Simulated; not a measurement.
## MnV2O6: orbital moments and g values

Wanted: g, the zero-field splitting and the hyperfine couplings of MnV2O6.

Main program and level: unnamed code; DFT, PBE+U, plane-wave PAW, PAW set soft_2, collinear spin, scalar-relativistic.

## Step 1: Set-up

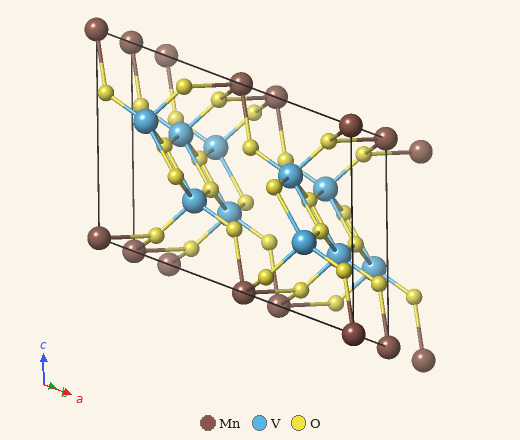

The cell as given, slightly off an axis (manganese brown, vanadium blue, oxygen yellow). 1×2×1 cells are drawn. This picture shows the conventional cell, with its axes. Some periodic images of atoms are drawn too.

The structure is an entry of the Crystallography Open Database.

The primitive cell that is run holds one Mn ion, whose images are parallel to it.

## Step 2: Spin density and spin-orbit coupling

One collinear run gives the spin density, also at the nuclei; a second pass then couples the two spin channels by spin-orbit coupling for several directions of the moment, which gives orbital moments and direction energies. U = 4 eV on Mn is meant to offset the tendency of semilocal functionals to spread the spin.

input.yaml reads:

```yaml
crystal:
  lattice:
    - [4.6445, -1.7675, 0.0]
    - [4.6445, 1.7675, 0.0]
    - [-2.6033475379, 0.0, 6.2418547401]
  atoms:
    - { symbol: Mn, position: [0.0, 0.0, 0.0], spin: 5.0 }
    - { symbol: V, position: [0.1906, 0.1906, 0.6476] }
    - { symbol: V, position: [0.8094, 0.8094, 0.3524] }
    - { symbol: O, position: [0.3061, 0.3061, 0.436] }
    - { symbol: O, position: [0.6939, 0.6939, 0.564] }
    - { symbol: O, position: [0.0344, 0.0344, 0.7116] }
    - { symbol: O, position: [0.9656, 0.9656, 0.2884] }
    - { symbol: O, position: [0.343, 0.343, 0.8841] }
    - { symbol: O, position: [0.657, 0.657, 0.1159] }
magnetization:
  spin_polarized: true
kpoints:
  mp_grid: { grid: [6, 6, 3] }
scf:
  lower_state_search: "off"
  occupations: { method: fermi_dirac, width: 0.01 }
hamiltonian:
  xc: pbe
  hubbard: [{ species: Mn, l: d, u_eff: 4 }]
output:
  efg:
    contact_densities: true
    quadrupole_moments_barn: { Mn: 0.33, V: -0.052, O: -0.02558 }
  forces: true
  eigenstates:
    nscf_kmesh: { grid: [6, 6, 3] }
    top_band: c54
    magnetocrystalline_anisotropy:
      directions:
# [... lines on directions and stored grids left out ...]
```

On the command line:

```sh
> dft run input.yaml --threads 2 --pin off --max-ram 5120MiB --backend cpu --events-out ev --progress --plain --runs-dir out
```

Numbers of over 12 decimals in the logs are rounded to 6 here.

The program printed:

```text
[...]
Engine: dft, aarch64-unknown-linux-gnu
Pseudopotentials: kind: paw
Pseudopotential: Mn, paw, valence charge 15, recommended cutoff 420 eV (normal), Mn.paw
Pseudopotential: V, paw, valence charge 13, recommended cutoff 420 eV (normal), V.paw
Pseudopotential: O, paw, valence charge 6, recommended cutoff 420 eV (normal), O.paw
Functional definition: PBE
  parameter kappa = 0.804
  parameter beta = 0.066725
  exchange = pbe_x(kappa = kappa, mu = beta*pi^2/3)
  correlation = pbe_c(beta = beta)
Crystal: 9 atoms, lattice volume = 102.481 Å³
Basis set: ecut = 420 eV, 1999 PW (Γ), exchange–correlation on 72×72×96 points (8 copies of the dense FFT grid, shifted against one another)
Bands: 50, of which v1, the nominal top of the filled ones, is band 39 counted from 1 (38 counted from 0)
Symmetry: 4 space group operations
Space group: C2/m (ITA 12), of the structure as read, at distance tolerance 4.7e-5 Å
Magnetic group: BNS 12.58 (UNI 65), of the structure as read, at distance tolerance 4.7e-5 Å
k-points: 34 of 108
Non-local potential: Mn, projectors of the file, l = 0: 3, l = 1: 2, l = 2: 3, l = 3: 1
Non-local potential: V, projectors of the file, l = 0: 3, l = 1: 2, l = 2: 3, l = 3: 1
Non-local potential: O, projectors of the file, l = 0: 2, l = 1: 2, l = 2: 1
PAW form: soft (Blöchl's): semilocal exchange-correlation on the pseudo side does not see the compensation charge
PAW one-centre angular grid: Mn, 590 points (default); XC on 64 Gauss nodes
PAW one-centre angular grid: V, 590 points (default); XC on 64 Gauss nodes
PAW one-centre angular grid: O, 110 points (default); XC on 64 Gauss nodes
Initial density: superposition of atomic densities (chi_scale 0.1, normalization cell, long waves kept (reshape's long-wave potential 0.19 eV rms))
Starting moments: Σ|m| = 5 μB on 1 of 9 sites
Initial wavefunctions: pseudopotential atomic-orbital guess
Functional: x = pbe(κ = 0.804, μ = 0.219515), c = pbe(β = 0.066725)
SCF iter   1: F=—  HF=-13135.234772 eV  |F-HF|=—  |Δ(HF+E_count)|=         —  Δρ=6.53e-2 (↑6.53e-2 ↓4.99e-2)  dr2=1.18e1  dr2_m=1.43e-1  M=5.000 μB ∫|m|=5.000 μB  β_m=0.30  ethr=3.10e-3  ⟨swp⟩=6.1  Hψ=11142  notcnv=0  defer=1
preconditioner: auto → Resta (q_TF=auto, 2.601 Å⁻¹)  ε∞=8.6  [insulator: Δε(μ)=1.232 eV  Ē_g=9.665 eV  σ=0.010 eV  W_gap=1.00  n_scr=28 (ndim 8)  ℏωp=26.7 eV  f_vac=0.000  D(μ)=0.00/eV (n_scr^D=0)  ε∞_Penn≈8.6]
spin=Collinear: Resta preconditioning applied to the charge; magnetization (m = ρ↑ − ρ↓) channel mixes plain (no charge-response kernel on spin).
SCF iter   2: F=—  HF=-13132.945333 eV  |F-HF|=—  |Δ(HF+E_count)|=    2.29e0  Δρ=3.49e-2 (↑3.49e-2 ↓2.40e-2)  dr2=3.46e0  dr2_m=6.25e-2  M=5.000 μB ∫|m|=5.004 μB  β_m=0.30  ethr=3.10e-3  ⟨swp⟩=2.5  Hψ=7233  notcnv=0  defer=257
SCF iter   3: F=—  HF=-13132.122051 eV  |F-HF|=—  |Δ(HF+E_count)|=   8.23e-1  Δρ=1.36e-2 (↑1.36e-2 ↓1.25e-2)  dr2=6.57e-1  dr2_m=1.14e-2  M=5.000 μB ∫|m|=5.029 μB  β_m=0.30  ethr=3.10e-3  ⟨swp⟩=2.5  Hψ=8831  notcnv=0  defer=347
SCF iter   4: F=—  HF=-13132.009867 eV  |F-HF|=—  |Δ(HF+E_count)|=   1.12e-1  Δρ=9.13e-3 (↑9.13e-3 ↓7.17e-3)  dr2=1.22e-1  dr2_m=1.34e-2  M=5.000 μB ∫|m|=5.054 μB  β_m=0.30  ethr=8.54e-4  ⟨swp⟩=2.6  Hψ=6011  notcnv=0  defer=348
SCF iter   5: F=—  HF=-13132.040509 eV  |F-HF|=—  |Δ(HF+E_count)|=   3.06e-2  Δρ=4.06e-3 (↑4.06e-3 ↓3.01e-3)  dr2=1.91e-2  dr2_m=6.63e-3  M=5.000 μB ∫|m|=5.060 μB  β_m=0.30  ethr=1.58e-4  ⟨swp⟩=2.5  Hψ=6044  notcnv=0  defer=348
Mixer restart at iter 5: flushing history
spin-set hold released at iteration 5 (the charge has settled, or the pull on large starting moments outlasts its swing): the magnetisation degrees of freedom join the quasi-Newton model from the next iteration; the mixer history was flushed
SCF iter   6: F=—  HF=-13132.041695 eV  |F-HF|=—  |Δ(HF+E_count)|=   1.19e-3  Δρ=2.69e-3 (↑2.69e-3 ↓2.65e-3)  dr2=1.11e-2  dr2_m=3.99e-3  M=5.000 μB ∫|m|=5.073 μB  β_m=0.52  ethr=2.48e-5  ⟨swp⟩=2.5  Hψ=6099  notcnv=0  defer=348
SCF iter   7: F=—  HF=-13132.051035 eV  |F-HF|=—  |Δ(HF+E_count)|=   9.34e-3  Δρ=2.01e-3 (↑2.01e-3 ↓9.05e-4)  dr2=6.81e-3  dr2_m=1.09e-3  M=5.000 μB ∫|m|=5.102 μB  β_m=0.64  ethr=1.44e-5  ⟨swp⟩=2.1  Hψ=5141  notcnv=0  defer=348
SCF iter   8: F=—  HF=-13132.055452 eV  |F-HF|=—  |Δ(HF+E_count)|=   4.42e-3  Δρ=1.85e-3 (↑1.52e-3 ↓1.85e-3)  dr2=1.27e-2  dr2_m=1.27e-4  M=5.000 μB ∫|m|=5.115 μB  β_m=0.50  ethr=8.84e-6  ⟨swp⟩=2.9  Hψ=5574  notcnv=0  defer=348
SCF iter   9: F=—  HF=-13132.054686 eV  |F-HF|=—  |Δ(HF+E_count)|=   7.66e-4  Δρ=3.93e-4 (↑3.93e-4 ↓2.99e-4)  dr2=4.95e-4  dr2_m=4.32e-5  M=5.000 μB ∫|m|=5.127 μB  β_m=0.75  ethr=8.84e-6  ⟨swp⟩=2.6  Hψ=5134  notcnv=0  defer=348
SCF iter  10: F=—  HF=-13132.055123 eV  |F-HF|=—  |Δ(HF+E_count)|=   4.37e-4  Δρ=2.00e-4 (↑2.00e-4 ↓1.71e-4)  dr2=1.34e-4  dr2_m=1.36e-6  M=5.000 μB ∫|m|=5.133 μB  β_m=0.64  ethr=6.43e-7  ⟨swp⟩=2.0  Hψ=5153  notcnv=0  defer=348
SCF iter  11: F=—  HF=-13132.055115 eV  |F-HF|=—  |Δ(HF+E_count)|=   7.96e-6  Δρ=6.67e-5 (↑6.67e-5 ↓5.48e-5)  dr2=9.99e-6  dr2_m=1.00e-6  M=5.000 μB ∫|m|=5.134 μB  β_m=0.80  ethr=1.74e-7  ⟨swp⟩=2.0  Hψ=4500  notcnv=0  defer=348
SCF iter  12: F=—  HF=-13132.055118 eV  |F-HF|=—  |Δ(HF+E_count)|=   2.59e-6  Δρ=2.61e-5 (↑2.61e-5 ↓1.83e-5)  dr2=1.81e-6  dr2_m=1.75e-7  M=5.000 μB ∫|m|=5.133 μB  β_m=0.90  ethr=1.30e-8  ⟨swp⟩=2.0  Hψ=5239  notcnv=0  defer=348
SCF iter  13: F=—  HF=-13132.055119 eV  |F-HF|=—  |Δ(HF+E_count)|=   1.44e-6  Δρ=8.32e-6 (↑8.32e-6 ↓7.94e-6)  dr2=1.88e-7  dr2_m=2.67e-8  M=5.000 μB ∫|m|=5.133 μB  β_m=0.95  ethr=2.35e-9  ⟨swp⟩=2.0  Hψ=4899  notcnv=0  defer=348
SCF iter  14: F=-13132.055119 eV  HF=-13132.055119 eV  |F-HF|=3.63e-8  |Δ(HF+E_count)|=   7.80e-8  Δρ=3.86e-6 (↑3.84e-6 ↓3.86e-6)  dr2=4.97e-8  dr2_m=1.79e-9  M=5.000 μB ∫|m|=5.133 μB  ethr=1.30e-10  ⟨swp⟩=14.3  Hψ=21738  notcnv=0
SCF 1 converged in 14 iterations: F = -13132.055119 eV  dr2 = 4.97e-8
  greatest PAW one-centre occupation: 1.004 electrons in one spin orbital (limit 2), on the Mn atom at site 0 (counted from 0), in its partial waves of l = 1
NSCF: frozen V_eff on 34 k-points
Magnetocrystalline anisotropy: 0 of 34 k-points coupled
Magnetocrystalline anisotropy: 34 of 34 k-points coupled
SCF converged after 14 iterations
Magnetization: 5.0000 μB (41.0000 up, 36.0000 down)
Absolute magnetization: 5.1370 μB (∫|ρ↑−ρ↓|, with the PAW one-centre terms)
Spin contamination: 0.0167 ħ² per cell (⟨S²⟩ above its minimum at these occupations)
Per-site moments (μB) at R_I (Å): [(4.128898, 0.863908), (0.091996, 0.687289), (0.091996, 0.687289), (0.00578648, 0.767073), (0.00578648, 0.767073), (-0.011723, 0.687289), (-0.011723, 0.687289), (-0.00820659, 0.692593), (-0.00820659, 0.692593)]
Free energy (F): -13132.055119 eV
Harris-Foulkes:  -13132.055119 eV  (|F-HF|=3.63e-8)
Internal energy: -13132.055119 eV  (E = F + TS)
E sigma→0 (E₀):  -13132.055119 eV
Fermi energy:    8.632519 eV
[...]
--- Forces (eV/Å), atoms counted from 1 ---
  atom   1  Mn     0.00000000     0.00000000     0.00000000
  atom   2  V      0.19309425     0.00000000    -0.08172183
  atom   3  V     -0.19309425    -0.00000000     0.08172183
  atom   4  O      0.06885164    -0.00000000    -0.09833539
  atom   5  O     -0.06885164     0.00000000     0.09833539
  atom   6  O     -0.45478578     0.00000000     0.03737203
  atom   7  O      0.45478578    -0.00000000    -0.03737203
  atom   8  O      0.10570586     0.00000000     0.11770914
  atom   9  O     -0.10570586    -0.00000000    -0.11770914
  max |Σ_I F_I| component: 2.78e-17 eV/Å
--- PAW observables at the nuclei: V_zz in 10²¹ V/m², potentials from the cell's mean, atoms counted from 1 ---
  atom   1  Mn V_zz =    -4.464443   η = 0.9921   by run symmetry: allowed   C_q = -35.6234 MHz
            electrostatic potential = -3027.662457 V   contact ρ = 87778.262875 e/Å³   contact ρ_s (e/Å³): all electrons -4.093724, valence +5.590704
[...]
atom   3  V  V_zz =    +4.841369   η = 0.7317   by run symmetry: allowed   C_q = -6.0873 MHz
            electrostatic potential = -2687.892325 V   contact ρ = 66018.591369 e/Å³   contact ρ_s (e/Å³): all electrons -0.028406, valence +0.200781
[...]
atom   6  O  V_zz =    -2.224624   η = 0.1563   by run symmetry: allowed   C_q = +1.3760 MHz
            electrostatic potential = -622.843602 V   contact ρ = 2159.407001 e/Å³   contact ρ_s (e/Å³): all electrons +0.300241, valence +0.270042
  atom   7  O  V_zz =    -2.224624   η = 0.1563   by run symmetry: allowed   C_q = +1.3760 MHz
            electrostatic potential = -622.843602 V   contact ρ = 2159.407001 e/Å³   contact ρ_s (e/Å³): all electrons +0.300241, valence +0.270042
  atom   8  O  V_zz =    -3.508880   η = 0.4873   by run symmetry: allowed   C_q = +2.1703 MHz
            electrostatic potential = -622.665122 V   contact ρ = 2159.286754 e/Å³   contact ρ_s (e/Å³): all electrons +0.604073, valence +0.570720
  atom   9  O  V_zz =    -3.508880   η = 0.4873   by run symmetry: allowed   C_q = +2.1703 MHz
            electrostatic potential = -622.665122 V   contact ρ = 2159.286754 e/Å³   contact ρ_s (e/Å³): all electrons +0.604073, valence +0.570720
--- Band table (eV; the first three rows and the last of 68) ---
[...]
Occupation matrices written to <dir>
```

It took 1.9 min on 2 threads of Arm Neoverse V1, shared host; peak memory 0.89 GiB; 3.8 min of CPU time.

The cell carries 5.00 μB, S = 5/2 on each ion. Mn (atom 1) has 6 O at 2.09 to 2.23 Å round it and 4.13 μB in its sphere.

From the anisotropy table, summed over the spheres:

| direction | energy (meV) | orbital moment (μB) | on atom 1 (μB) |
| --- | --- | --- | --- |
| [1 0 0] | 0.0000 | -0.0040 | -0.0013 |
| [0 1 0] | 0.0055 | -0.0032 | -0.0011 |
| [0 0 1] | -0.0349 | -0.0039 | -0.0015 |
| [1 1 0] | 0.0028 | -0.0036 | -0.0012 |
| [1 0 1] | -0.0100 | -0.0036 | -0.0015 |
| [0 1 1] | -0.0147 | -0.0036 | -0.0013 |
| [1 1 1] | -0.0048 | -0.0035 | -0.0014 |

With g(n) = 2.0023 + L(n)/S, L and S summed over the cell's ions (S = 5/2), fitted to a symmetric tensor and averaged over the point group, the principal values are:

| g | axis x | axis y | axis z |
| --- | --- | --- | --- |
| 2.0006 | 0.74 | 0.00 | -0.67 |
| 2.0009 | 0.67 | 0.00 | 0.74 |
| 2.0010 | 0.00 | 1.00 | 0.00 |

The direction energies per ion, fitted to a tensor and divided by S(S − 1/2), give D = -0.0644 cm⁻¹ (-1.93 GHz), E = -97 MHz.

Isotropic hyperfine couplings from the spin density at the nuclei:

| atom | nucleus | atoms with this value | A_iso (MHz) |
| --- | --- | --- | --- |
| 1 | ⁵⁵Mn | 1 | -134.0 |
| 8 | ¹⁷O | 2 | -10.8 |
| 6 | ¹⁷O | 2 | -5.4 |
| 2 | ⁵¹V | 2 | -1.0 |
| 4 | ¹⁷O | 2 | -0.3 |

The ion's own value rests on core polarisation and comes out too small in this program at this level.

## Step 3: Cost against result

No level is known beforehand to be right for these quantities, so the functional, U and numerical settings are varied. All functionals run on PAW datasets made for PBE.

Times are on 2 threads of Arm Neoverse V1, shared host.

| run | mesh | time | moment (μB) | g₁ | g₂ | g₃ | D (MHz) | A_iso ⁵⁵Mn (MHz) | A_iso ¹⁷O (MHz) |
| --- | --- | --- | --- | --- | --- | --- | --- | --- | --- |
| PBE+U Mn 4 eV | 6×6×3 | 1.9 min | 5.00 | 2.0006 | 2.0009 | 2.0010 | -1930 | -134.0 | -10.8 |
| PBE | 6×6×3 | 1.9 min | 5.00 | 1.9989 | 1.9995 | 2.0002 | -2570 | -124.6 | -12.9 |
| PBE+U Mn 2 eV | 6×6×3 | 1.9 min | 5.00 | 2.0001 | 2.0003 | 2.0008 | -1993 | -130.3 | -11.9 |
| PBE+U Mn 4 eV, cutoff 350 eV | 6×6×3 | 1.7 min | 5.00 | 2.0006 | 2.0009 | 2.0010 | -1912 | -134.2 | -10.8 |
| PBEsol+U Mn 4 eV | 6×6×3 | 2 min | 5.00 | 2.0006 | 2.0009 | 2.0010 | -1861 | -135.9 | -10.3 |

## Step 4: Summary of results

```yaml
spin: S = 5/2 on Mn (as for Mn²⁺ high-spin d⁵), 6 O at 2.09 to 2.23 Å
g: 2.0006, 2.0009, 2.0010
d: -0.0644 cm⁻¹ (-1.93 GHz)
e: -97 MHz
a_iso_on_mn_atom_1: -134.0 MHz (⁵⁵Mn)
a_iso_on_o_atom_8: -10.8 MHz (¹⁷O)
a_iso_on_o_atom_6: -5.4 MHz (¹⁷O)
a_iso_on_v_atom_2: -1.0 MHz (⁵¹V)
```

In words: As a paramagnet of local spins, MnV2O6 has S = 5/2 on each ion and g = 2.0006, 2.0009, 2.0010, with D = -0.0644 cm⁻¹ (-1.93 GHz) (PBE+U Mn 4 eV); the run puts the contact coupling on Mn at -134 MHz. The shift from the free-electron value is small, as for a half-filled shell without orbital momentum. D < 0: the spin prefers the main axis. The mean g shift is -0.003 at U = 0 eV, -0.002 at U = 2 eV and -0.001 at U = 4 eV. The run with cutoff 350 eV moves g by less than 0.0001. Over the levels the principal g values move by up to 0.0017. Over the levels whose D holds up it spans -0.0857 cm⁻¹ (-2.57 GHz) to -0.0621 cm⁻¹ (-1.86 GHz). Orbital moments are counted in the atomic spheres alone. The contact coupling of a d ion comes from core polarisation, which the runs underestimate, at times by more than half, by the functional and perhaps by the program's treatment of the core; the orbital part of the hyperfine coupling isn't included. The parallel pattern is a device, not a claim about the crystal's order. In it the couplings also hold the fields sent by neighbouring ions, which cancel in part in other patterns, so they aren't those of a dilute ion. In a concentrated magnet the direction energies also hold anisotropic exchange, and the dipolar anisotropy, which can be as large as this, is left out, so the crystal's easy axis can differ.

[Logs are printed without paths, hosts, clocks, repeated set-up lines and the standing remarks that a program may print on its own settings, such as how far it seeks lower states.]

[Hosts, paths, dates, database ids (printed as entryN), source tags and the programs' standing remarks are cut or masked in the printed files.]

[A later check with an all-electron program, on Mn²⁺ in one crystal, gave about the same coupling, so for Mn the shortfall against experiment is probably not the program's treatment of the core; other ions were not checked so.]
